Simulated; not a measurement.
# CuO2: convergence and level of theory in optics, part 2 of 2

Settings are changed, step by step, from a base run on CuO2.

DFT, PBE, plane-wave PAW, default files, scalar-relativistic, independent-particle optical response without local fields.

So far. Step 4 (Line width, 0.3 eV): The strongest peak goes from 2.02 to 1.99 eV, at about the same cost. Step 5 (Functional LDA): The strongest peak goes from 2.02 to 1.98 eV, at about the same cost.

### Step 7. Coarser mesh, 10×8×1

A change of the response mesh tests the sum over the zone.

Contents of input.yaml:

```yaml
crystal:
  lattice:
    - [2.7930348982, 0.0, 0.0]
    - [0.0, 4.296594874, 0.0]
    - [0.0, 0.0, 19.07]
  atoms:
    - { symbol: Cu, position: [0.0, 0.0, 0.5450151246] }
    - { symbol: Cu, position: [0.5, 0.5, 0.4549848754] }
    - { symbol: O, position: [0.0, 0.5, 0.5215891471] }
    - { symbol: O, position: [0.0, 0.5, 0.3934065913] }
    - { symbol: O, position: [0.5, 0.0, 0.4784108529] }
    - { symbol: O, position: [0.5, 0.0, 0.6065934087] }
kpoints:
  mp_grid: { grid: [12, 8, 1] }
scf:
  occupations: { method: fermi_dirac, width: 0.1 }
hamiltonian:
  xc: pbe
  pseudopotentials: { kind: paw }
output:
  optics:
    e_range: [0, 12]
    de: 0.05
    sigma: 0.1
    drude_damping: 0.03
    nscf_kmesh: { grid: [10, 8, 1] }
    bands: { spectra_wanted_up_to: 12 }
```

On the command line:

```bash
$ dft run input.yaml --threads 4 --pin off --max-ram 8192MiB --backend cpu --events-out ev --progress --plain --runs-dir out
```

Numbers of over 12 decimals in the logs are rounded to 6 here.

What it wrote:

```text
[...]
Crystal: 6 atoms, lattice volume = 228.850 Å³
Basis set: ecut = 420 eV, 4481 PW (Γ)
Bands: 38, of which v1, the nominal top of the filled ones, is band 31 counted from 1 (30 counted from 0)
[...]
k-points: 35 of 96
[...]
SCF 1 converged in 13 iterations: F = -15510.258106 eV  dr2 = 1.78e-12
[...]
SCF converged after 13 iterations
Free energy (F): -15510.258106 eV
[...]
Fermi energy:    -3.946251 eV
[...]
(head of the table of spectra)
# intraband_term = drude
# n_periodic_directions = 2
[...]
# eps1_interband_at_0_completed(xx yy zz) = 12.592112 17.209288 11.383186
# k_sum = mesh_cells
# eps2_relative_error = 0.0009
# drude_weight_relative_error = 0.0042
# eps1_interband_at_0_relative_error = 0.0061
# f_sum_interband_n_eff(xx yy zz) = 17.049451 13.684283 15.660799
# f_sum_interband_n_eff_momentum_only(xx yy zz) = 14.977408 12.651480 14.351386
# fermi_ev = -3.947310
# fermi_mp_grid = 10 8 1
# fermi_mp_shift = 0 0 0
# occupation_method = fermi_dirac
# smearing_width_ev = 1e-1
# drude_damping_ev = 3e-2
[...]
# drude_plasma_energy_ev(xx yy zz) = 0.916279 2.357969 0.000000
# f_sum_intraband_n_eff(xx yy zz) = 0.139345 0.922811 0.000000
# f_sum_n_eff(xx yy zz) = 17.188797 14.607094 15.660799 of n_electrons = 62.000000
```

The job ended after 52 s (4 threads of Arm Neoverse V1, shared host; peak memory 1.4 GiB; 3.4 min of CPU time).

This step gave:

| Property | Result |
| --- | --- |
| strongest absorbance peak | 2.020 eV |
| peak absorbance | 21.28 % |
| bands summed | 64 |
| spectra valid up to | 17.48 eV |
| program's estimate of the k-sum error in Im epsilon | 0.09 % |
| electrons in the f-sum | 17.19 |

The absorbance of the free sheet, E ∥ x has structure finer than the step of the table below, so its rows give means over 0.5 eV, whole bins alone (the curve runs from 0.3 to 12 eV). Peaks (eV: height): base run 0.75: 6.24, 1.55: 19.6, 2.00: 21.1, 2.75: 16.0, 10.70: 5.75; coarser mesh, 10×8×1 0.75: 6.25, 1.55: 19.6, 2.00: 21.1, 2.75: 16.0, 10.70: 5.75.

The runs together, line E ∥ x. Absorbance of the free sheet, E ∥ x against photon energy; means over each step:

| photon energy (eV) | base run (%) | coarser mesh, 10×8×1 (%) |
| --- | --- | --- |
| 1.0 | 2.73 | 2.73 |
| 1.5 | 11.8 | 11.8 |
| 2.0 | 16.9 | 16.9 |
| 2.5 | 10.5 | 10.5 |
| 3.0 | 10.9 | 10.9 |
| 3.5 | 5.93 | 5.93 |
| 4.0 | 4.69 | 4.69 |
| 4.5 | 1.55 | 1.55 |
| 5.0 | 1.11 | 1.11 |
| 5.5 | 1.06 | 1.06 |
| 6.0 | 2.06 | 2.06 |
| 6.5 | 1.91 | 1.91 |
| 7.0 | 1.09 | 1.09 |
| 7.5 | 0.367 | 0.367 |
| 8.0 | 2.11 | 2.11 |
| 8.5 | 2.06 | 2.06 |
| 9.0 | 1.81 | 1.80 |
| 9.5 | 2.04 | 2.04 |
| 10.0 | 2.52 | 2.52 |
| 10.5 | 4.30 | 4.30 |
| 11.0 | 3.98 | 3.98 |
| 11.5 | 2.84 | 2.84 |

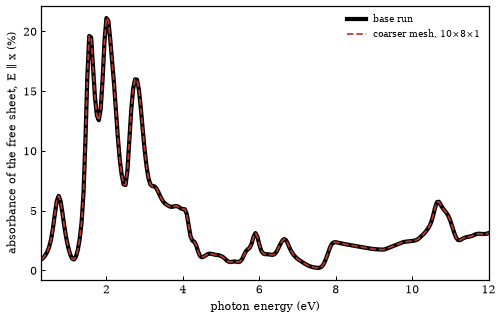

Absorbance of the free sheet, E ∥ x against photon energy.

The strongest peak stays at 2.02 eV, in 45 % of the base run's time.

### Step 8. Cutoff, 300 eV

Against step 3, at the same geometry, the cutoff changes.

A check of the basis size.

input.yaml, as its differences from that of step 7:

```diff
@@ -19,2 +19,4 @@
   pseudopotentials: { kind: paw }
+basis:
+  ecutwfc: 300
 output:
@@ -25,3 +27,3 @@
     drude_damping: 0.03
-    nscf_kmesh: { grid: [10, 8, 1] }
+    nscf_kmesh: { grid: [18, 12, 1] }
     bands: { spectra_wanted_up_to: 12 }
```

A lower cutoff is cheaper; the question is how far the property drifts.

What it wrote:

```text
Warning: basis.ecutwfc = 300 eV is below the records' recommended 420 eV, and the density's cutoff is lower with it unless basis.ecutrho_ratio is high enough to keep the records' density cutoff: compare with a run at a higher cutoff
[...]
Crystal: 6 atoms, lattice volume = 228.850 Å³
Basis set: ecut = 300 eV, 2655 PW (Γ)
Bands: 38, of which v1, the nominal top of the filled ones, is band 31 counted from 1 (30 counted from 0)
[...]
k-points: 35 of 96
[...]
SCF 1 converged in 16 iterations: F = -15507.816127 eV  dr2 = 1.53e-13
[...]
SCF converged after 16 iterations
Free energy (F): -15507.816127 eV
[...]
Fermi energy:    -3.976568 eV
[...]
(head of the table of spectra)
# intraband_term = drude
# n_periodic_directions = 2
[...]
# eps1_interband_at_0_completed(xx yy zz) = 12.576807 16.880955 11.665446
# k_sum = mesh_cells
# eps2_relative_error = 0.0005
# drude_weight_relative_error = 0.0041
# eps1_interband_at_0_relative_error = 0.0037
# f_sum_interband_n_eff(xx yy zz) = 16.901948 13.543932 15.522430
# f_sum_interband_n_eff_momentum_only(xx yy zz) = 14.936257 12.694027 14.302500
# fermi_ev = -3.977435
# fermi_mp_grid = 18 12 1
# fermi_mp_shift = 0 0 0
# occupation_method = fermi_dirac
# smearing_width_ev = 1e-1
# drude_damping_ev = 3e-2
[...]
# drude_plasma_energy_ev(xx yy zz) = 0.915300 2.342158 0.000000
# f_sum_intraband_n_eff(xx yy zz) = 0.139048 0.910478 0.000000
# f_sum_n_eff(xx yy zz) = 17.040995 14.454410 15.522430 of n_electrons = 62.000000
```

Run time: 68 s. Hardware: 4 threads; peak memory 1.4 GiB; 4.4 min of CPU time.

This step gave:

- strongest absorbance peak: 1.999 eV
- peak absorbance: 21.14 %
- spectra valid up to: 17.42 eV
- program's estimate of the k-sum error in Im epsilon: 0.05 %
- electrons in the f-sum: 17.04

The absorbance of the free sheet, E ∥ x has structure finer than the step of the table below, so its rows give means over 0.5 eV, whole bins alone (the curve runs from 0.3 to 12 eV). Peaks (eV: height): base run 0.75: 6.24, 1.55: 19.6, 2.00: 21.1, 2.75: 16.0, 10.70: 5.75; cutoff, 300 eV 0.75: 6.21, 1.55: 20.0, 2.00: 21.1, 2.75: 16.3, 10.75: 5.63.

The runs together, line E ∥ x. Absorbance of the free sheet, E ∥ x against photon energy; means over each step:

```csv
photon energy (eV),base run (%),"cutoff, 300 eV (%)"
1.0,2.73,2.82
1.5,11.8,12.2
2.0,16.9,17.1
2.5,10.5,10.7
3.0,10.9,10.4
3.5,5.93,5.78
4.0,4.69,4.49
4.5,1.55,1.56
5.0,1.11,1.02
5.5,1.06,1.07
6.0,2.06,1.99
6.5,1.91,1.94
7.0,1.09,0.941
7.5,0.367,0.427
8.0,2.11,2.16
8.5,2.06,1.97
9.0,1.81,1.78
9.5,2.04,2.02
10.0,2.52,2.46
10.5,4.30,4.00
11.0,3.98,4.21
11.5,2.84,2.73
```

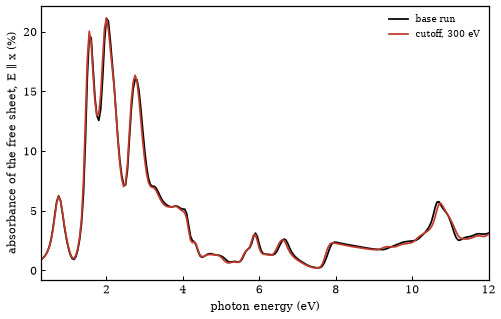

Absorbance of the free sheet, E ∥ x, plotted against photon energy.

The strongest peak goes from 2.02 to 2.00 eV, in 59 % of the base run's time.

### Step 9. The ladder

Missteps, static runs and runs along another axis are left out of this table.

Times are for 4 threads of Arm Neoverse V1, shared host. The runs compared:

| no. | run | strongest absorbance peak (eV) | time | memory (GiB) |
| --- | --- | --- | --- | --- |
| 1 | spectrum | 2.020 | 1.9 min | 1.9 |
| 2 | line width, 0.3 eV | 1.989 | 1.8 min | 1.9 |
| 3 | functional LDA | 1.977 | 1.7 min | 1.9 |
| 4 | coarser mesh, 10×8×1 | 2.020 | 52 s | 1.4 |
| 5 | cutoff, 300 eV | 1.999 | 68 s | 1.4 |

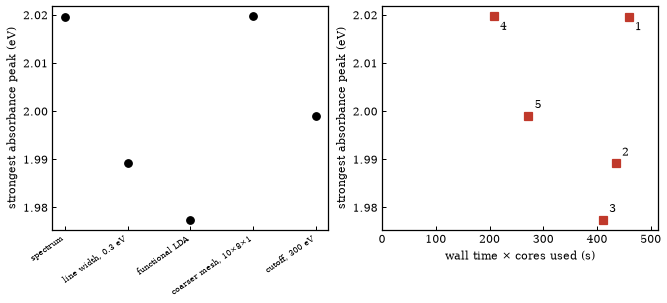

The series as plots; the last panel sets the first result against cost, with the runs numbered as in the table.

### Step 10. What came out

```yaml
strongest_absorbance_peak: 2.02 eV
peak_absorbance: 21.3 %
```

In the base run the highest peak of the absorbance, the carriers’ rise at the lowest energies apart, is 21.3 % of normally incident light, at 2.02 eV (E ∥ x, up to 12 eV). The carriers' damping of 0.03 eV is typed, not computed; it shapes the response at the lowest energies. The run has no spin polarisation; magnetic order or correlation, untested here, could change the spectrum. In the base run the cell is 19.1 Å high, and the in-plane polarisability is (ε − 1) times that height over 4π; a run in another cell uses its own height. The Fermi-Dirac width of 0.1 eV acts as an electron temperature of 1200 K in the carriers' term.

[Logs are printed without paths, hosts, clocks, repeated set-up lines and the standing remarks that a program may print on its own settings, such as how far it seeks lower states.]

[Hosts, paths, dates, database ids (printed as entryN), source tags and the programs' standing remarks are cut or masked in the printed files.]
